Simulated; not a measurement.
# Vibrational modes of Rb₂Te

Rb₂Te (space group Fm3̄m, No. 225). The arrows show how the atoms move in one of the vibrations at the zone centre; half a period later all arrows turn round. Modes computed with LDA by linear response (a plane-wave cutoff of 925 eV and 6 × 6 × 6 k-points).

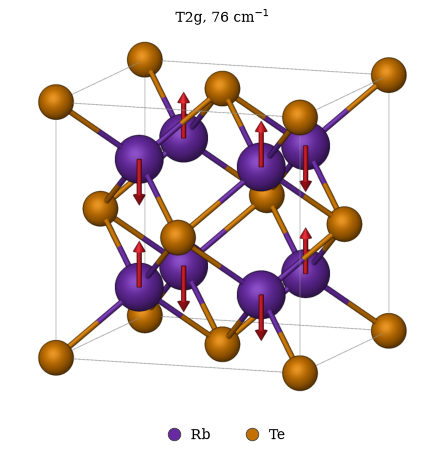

The T2g mode at 76 cm⁻¹ is threefold, so the motion can also point elsewhere; in it only Rb atoms move. It is seen in Raman scattering.

The structure is taken as given: this run doesn't tell whether it is the form that the compound takes at room conditions.

Run time: 3.7 min on 4 threads of Arm Neoverse V2, shared host (DFPT phonons and Raman tensors, LDA, Rb2Te, 3 atoms, k-mesh 6×6×6, cutoff 925.2 eV).
